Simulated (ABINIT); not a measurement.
# Rb (Im-3m): phonons and their coupling to the electrons

Wanted: the coupling constant λ of Rb (Im-3m) at ambient pressure.

Method: DFT PBEsol, scalar-relativistic, plane waves, PseudoDojo norm-conserving pseudopotentials, in ABINIT 10.8.3.

The database entry behind the starting cell lists a temperature near 78 K, so it need not match the best structure at ambient conditions.

**1. Starting point**

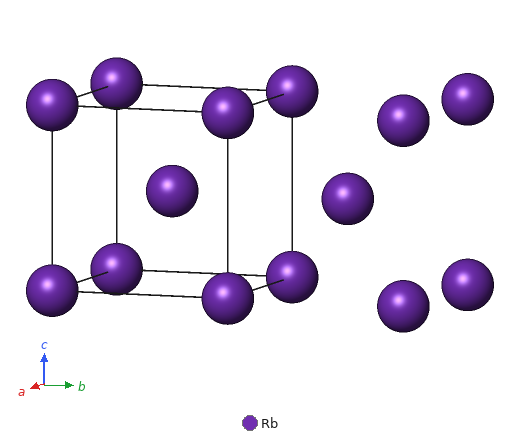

The cell as given, slightly off an axis (rubidium purple). 1×2×1 cells are drawn. This picture shows the conventional cell, with its axes. Some periodic images of atoms are drawn too.

**2. A probe with smearing**

A first run with smearing and empty bands tells whether the crystal has a gap, which decides between fixed occupations and smearing later on.

The input, probe.abi:

```
# ground state
tolvrs 1.0d-08
prtden 1
prtwf 1

# basis, mesh and filling
ecut 19.0
ngkpt 4 4 4
nshiftk 1
shiftk 0.0 0.0 0.0
istwfk *1
occopt 7
tsmear 0.005
nband 10
nstep 100
diemac 9.0
prtebands 0
prtgsr 0

# cell and atoms
acell 9.172867403 9.172867403 9.172867403
rprim 
    -0.5773502692 0.5773502692 0.5773502692
    0.5773502692 -0.5773502692 0.5773502692
    0.5773502692 0.5773502692 -0.5773502692
ntypat 1
znucl 37
natom 1
typat 1
xred 
    0.0 0.0 0.0
pp_dirpath "./pseudo"
pseudos "Rb.upf"
```

Launch:

```bash
$ OMP_NUM_THREADS=1 mpirun -n 4 abinit probe.abi > probe.log
```

Numbers of over 12 decimals in the logs are rounded to 6 here.

probe.abo, the main output file:

```text
[banners, grids, parts of the stress and lines that vanish by symmetry left out]
- input  file    -> probe.abi
- output file    -> probe.abo
- root for input  files -> probei
[...]
Symmetries : space group Im -3 m (#229); Bravais cI (body-center cubic)
[...]
mpw =        2382          nfft =       46656          nkpt =           8
[...]
== DATASET  1 ==================================================================
[...]
cutoff_energies: {ecut:  19.0, pawecutdg:  -1.0, }
[...]
ETOT  1  -27.036755368393    -2.704E+01 1.253E-02 7.173E-01
 ETOT  2  -27.042049243100    -5.294E-03 1.668E-04 2.183E-02
 ETOT  3  -27.042050622198    -1.379E-06 6.881E-05 6.904E-04
 ETOT  4  -27.042050657343    -3.514E-08 5.912E-05 6.918E-05
 ETOT  5  -27.042050660058    -2.715E-09 1.964E-05 5.960E-06
 ETOT  6  -27.042050660607    -5.496E-10 2.009E-05 2.441E-08
 ETOT  7  -27.042050660609    -1.926E-12 7.435E-06 1.544E-09
 At SCF step    7       vres2   =  1.54E-09 < tolvrs=  1.00E-08 =>converged.
[...]
sigma(1 1)=  7.32718584E-06  sigma(3 2)=  0.00000000E+00
  sigma(2 2)=  7.32718584E-06  sigma(3 1)=  0.00000000E+00
  sigma(3 3)=  7.32718584E-06  sigma(2 1)=  0.00000000E+00
[...]
convergence: {deltae: -1.926E-12, res2:  1.544E-09, residm:  7.435E-06, diffor: null, }
etotal    :  -2.70420507E+01
[...]
sigma(1 1)=  7.32718584E-06  sigma(3 2)=  0.00000000E+00
  sigma(2 2)=  7.32718584E-06  sigma(3 1)=  0.00000000E+00
  sigma(3 3)=  7.32718584E-06  sigma(2 1)=  0.00000000E+00
[...]
- sigma(1 1)=  2.15573250E-01  sigma(3 2)=  0.00000000E+00
- sigma(2 2)=  2.15573250E-01  sigma(3 1)=  0.00000000E+00
- sigma(3 3)=  2.15573250E-01  sigma(2 1)=  0.00000000E+00
[...]
fcart     -0.0000000000E+00 -0.0000000000E+00 -0.0000000000E+00
           strten      7.3271858388E-06  7.3271858388E-06  7.3271858388E-06
================================================================================

[key lines of the parts left out:]
pressure_GPa:  -2.1557E-01
```

Wall time 2 s (4 MPI ranks of AMD EPYC 9R45, shared host).

Numbers from this step:

```
volume per atom   : 88.04 Å³
pressure          : -0.2156 GPa
gap on the k-mesh : 0 eV
```

No gap opens on this mesh, so smearing is kept; the printed pressure holds the stress of the finite basis too.

**3. Relaxation**

The harmonic expansion needs vanishing forces, and a free crystal bears no stress, so cell and atoms are brought to rest. Stress is more sensitive to the basis than forces are: the last 3 Ha under the cutoff are smoothed with ecutsm, and the cutoff is raised above that of the later runs.

The input, relax.abi:

```
# relaxation
ionmov 2
optcell 2
dilatmx 1.08
ntime 40
tolmxf 1.0d-05
tolvrs 1.0d-14
prtwf 0
prtden 0
chksymtnons 0

# basis, mesh and filling
ecut 25.0
ecutsm 3.0
ngkpt 8 8 8
nshiftk 1
shiftk 0.0 0.0 0.0
istwfk *1
occopt 7
tsmear 0.01
nband 10
nstep 100
diemac 1000000.0
prtebands 0
prtgsr 0

# cell and atoms
acell 9.172867403 9.172867403 9.172867403
rprim 
    -0.5773502692 0.5773502692 0.5773502692
    0.5773502692 -0.5773502692 0.5773502692
    0.5773502692 0.5773502692 -0.5773502692
ntypat 1
znucl 37
natom 1
typat 1
xred 
    0.0 0.0 0.0
pp_dirpath "./pseudo"
pseudos "Rb.upf"
```

Launch:

```bash
$ OMP_NUM_THREADS=1 mpirun -n 4 abinit relax.abi > relax.log
```

relax.abo, the main output file:

```text
[banners, grids, parts of the stress and lines that vanish by symmetry left out]
- input  file    -> relax.abi
- output file    -> relax.abo
- root for input  files -> relaxi
[...]
Symmetries : space group Im -3 m (#229); Bravais cI (body-center cubic)
[...]
mpw =        4529          nfft =      110592          nkpt =          29
[...]
== DATASET  1 ==================================================================
[...]
cutoff_energies: {ecut:  25.0, pawecutdg:  -1.0, }
[...]
ETOT  1  -27.039411288117    -2.704E+01 5.303E-02 8.714E-01
 ETOT  2  -27.044759515249    -5.348E-03 4.000E-03 1.665E-01
 ETOT  3  -27.044773769331    -1.425E-05 6.334E-04 3.496E-03
 ETOT  4  -27.044774422668    -6.533E-07 1.531E-04 4.399E-05
 ETOT  5  -27.044774425874    -3.205E-09 9.296E-05 4.529E-06
[...]
At SCF step   11       vres2   =  7.34E-17 < tolvrs=  1.00E-14 =>converged.
[...]
sigma(1 1)=  1.52613230E-06  sigma(3 2)=  0.00000000E+00
  sigma(2 2)=  1.52613230E-06  sigma(3 1)=  0.00000000E+00
  sigma(3 3)=  1.52613230E-06  sigma(2 1)=  0.00000000E+00
[...]
convergence: {deltae:  2.192E-12, res2:  7.337E-17, residm:  1.824E-05, diffor: null, }
etotal    :  -2.70447744E+01
[...]
ETOT  1  -27.044774514162    -2.704E+01 1.047E-05 6.011E-04
[...]
At SCF step    8       vres2   =  1.65E-15 < tolvrs=  1.00E-14 =>converged.
[...]
sigma(1 1)=  1.51344117E-06  sigma(3 2)=  0.00000000E+00
  sigma(2 2)=  1.51344117E-06  sigma(3 1)=  0.00000000E+00
  sigma(3 3)=  1.51344117E-06  sigma(2 1)=  0.00000000E+00
[...]
convergence: {deltae:  1.066E-13, res2:  1.647E-15, residm:  1.066E-06, diffor: null, }
etotal    :  -2.70447746E+01
[...]
ETOT  1  -27.044299691907    -2.704E+01 2.269E-03 8.160E+00
[...]
ETOT  9  -27.044781717539    -6.146E-13 5.702E-07 2.201E-13
 ETOT 10  -27.044781717538     8.491E-13 2.427E-06 1.568E-15
 At SCF step   10       vres2   =  1.57E-15 < tolvrs=  1.00E-14 =>converged.
[...]
sigma(1 1)= -2.60686828E-08  sigma(3 2)=  0.00000000E+00
  sigma(2 2)= -2.60686828E-08  sigma(3 1)=  0.00000000E+00
  sigma(3 3)= -2.60686828E-08  sigma(2 1)=  0.00000000E+00
[...]
convergence: {deltae:  8.491E-13, res2:  1.568E-15, residm:  2.427E-06, diffor: null, }
etotal    :  -2.70447817E+01
[...]
At Broyd/MD step   3, gradients are converged :
[...]
sigma(1 1)= -2.60686828E-08  sigma(3 2)=  0.00000000E+00
  sigma(2 2)= -2.60686828E-08  sigma(3 1)=  0.00000000E+00
  sigma(3 3)= -2.60686828E-08  sigma(2 1)=  0.00000000E+00
[...]
- sigma(1 1)= -7.66967126E-04  sigma(3 2)=  0.00000000E+00
- sigma(2 2)= -7.66967126E-04  sigma(3 1)=  0.00000000E+00
- sigma(3 3)= -7.66967126E-04  sigma(2 1)=  0.00000000E+00
[...]
fcart     -0.0000000000E+00 -0.0000000000E+00 -0.0000000000E+00
           strten     -2.6068682763E-08 -2.6068682763E-08 -2.6068682763E-08
================================================================================

[key lines of the parts left out:]
pressure_GPa:   7.6697E-04
Total energy (etotal) [Ha]= -2.70447817175385E+01
```

The job ended after 18 s (4 MPI ranks).

Relaxation path:

```csv
step,energy less that of the first step (eV),largest force (eV/Å),volume (Å³)
1,0.0000,0.0000,88.04
2,0.0000,0.0000,88.03
3,-0.0002,0.0000,86.62
```

```csv
"conventional cell, symmetrised",before,after,change
a (Å),5.605,5.575,-0.5 %
b (Å),5.605,5.575,-0.5 %
c (Å),5.605,5.575,-0.5 %
volume (Å³/atom),88.04,86.62,-1.6 %
```

Final coordinates:

```xyz
1
Lattice="-2.7873 2.7873 2.7873 2.7873 -2.7873 2.7873 2.7873 2.7873 -2.7873" Properties=species:S:1:pos:R:3 pbc="T T T"
Rb    0.0000    0.0000    0.0000
```

This step gave:

- volume per atom: 86.62 Å³
- pressure: 7.67e-4 GPa

The volume changes by -1.6 % in this run and stands -1.6 % from the first cell.

**4. Self-consistent run for the response**

The response is built on these wavefunctions, so the potential is converged far more tightly than an energy would need. Smearing stays on, as the first look found no gap above 0.3 eV.

The input, gs.abi:

```
# ground state
tolvrs 1.0d-16
prtden 1
prtwf 1

# basis, mesh and filling
ecut 19.0
ngkpt 8 8 8
nshiftk 1
shiftk 0.0 0.0 0.0
istwfk *1
occopt 7
tsmear 0.01
nband 10
nstep 100
diemac 1000000.0
prtebands 0
prtgsr 0

# cell and atoms
acell 9.123179014 9.123179014 9.123179014
rprim 
    -0.5773502692 0.5773502692 0.5773502692
    0.5773502692 -0.5773502692 0.5773502692
    0.5773502692 0.5773502692 -0.5773502692
ntypat 1
znucl 37
natom 1
typat 1
xred 
    0.0 0.0 0.0
pp_dirpath "./pseudo"
pseudos "Rb.upf"
```

Launch:

```bash
$ OMP_NUM_THREADS=1 mpirun -n 4 abinit gs.abi > gs.log
```

gs.abo, the main output file:

```text
[banners, grids, parts of the stress and lines that vanish by symmetry left out]
- input  file    -> gs.abi
- output file    -> gs.abo
- root for input  files -> gsi
[...]
Symmetries : space group Im -3 m (#229); Bravais cI (body-center cubic)
[...]
mpw =        2340          nfft =       46656          nkpt =          29
[...]
== DATASET  1 ==================================================================
[...]
cutoff_energies: {ecut:  19.0, pawecutdg:  -1.0, }
[...]
ETOT  1  -27.039911201348    -2.704E+01 2.409E-02 6.507E-01
 ETOT  2  -27.044332766877    -4.422E-03 2.195E-03 3.144E-02
 ETOT  3  -27.044335948728    -3.182E-06 2.269E-03 6.344E-04
 ETOT  4  -27.044336000836    -5.211E-08 5.913E-04 5.248E-05
 ETOT  5  -27.044336003455    -2.618E-09 7.851E-05 1.178E-05
[...]
ETOT 10  -27.044336004243     2.274E-13 2.297E-05 7.596E-15
 ETOT 11  -27.044336004244    -5.365E-13 3.839E-05 5.185E-17
 At SCF step   11       vres2   =  5.19E-17 < tolvrs=  1.00E-16 =>converged.
[...]
sigma(1 1)=  8.40820351E-06  sigma(3 2)=  0.00000000E+00
  sigma(2 2)=  8.40820351E-06  sigma(3 1)=  0.00000000E+00
  sigma(3 3)=  8.40820351E-06  sigma(2 1)=  0.00000000E+00
[...]
convergence: {deltae: -5.365E-13, res2:  5.185E-17, residm:  3.839E-05, diffor: null, }
etotal    :  -2.70443360E+01
[...]
sigma(1 1)=  8.40820351E-06  sigma(3 2)=  0.00000000E+00
  sigma(2 2)=  8.40820351E-06  sigma(3 1)=  0.00000000E+00
  sigma(3 3)=  8.40820351E-06  sigma(2 1)=  0.00000000E+00
[...]
- sigma(1 1)=  2.47377888E-01  sigma(3 2)=  0.00000000E+00
- sigma(2 2)=  2.47377888E-01  sigma(3 1)=  0.00000000E+00
- sigma(3 3)=  2.47377888E-01  sigma(2 1)=  0.00000000E+00
[...]
fcart     -0.0000000000E+00 -0.0000000000E+00 -0.0000000000E+00
           strten      8.4082035089E-06  8.4082035089E-06  8.4082035089E-06
================================================================================

[key lines of the parts left out:]
pressure_GPa:  -2.4738E-01
```

Wall time 4.4 s (4 MPI ranks).

Numbers from this step:

```yaml
pressure: -0.2474 GPa
```

The cell stands at -0.25 GPa: the relaxation ran with a smoothed and higher cutoff, and the difference is a stress of the finite basis.

(Part 1 of 5 ends here.)

[Host names and launcher messages were left out of these logs when they were recorded.]

[Logs are printed without paths, hosts, clocks, repeated set-up lines and the standing remarks that a program may print on its own settings, such as how far it seeks lower states.]

[Hosts, paths, dates, database ids (printed as entryN), source tags and the programs' standing remarks are cut or masked in the printed files.]
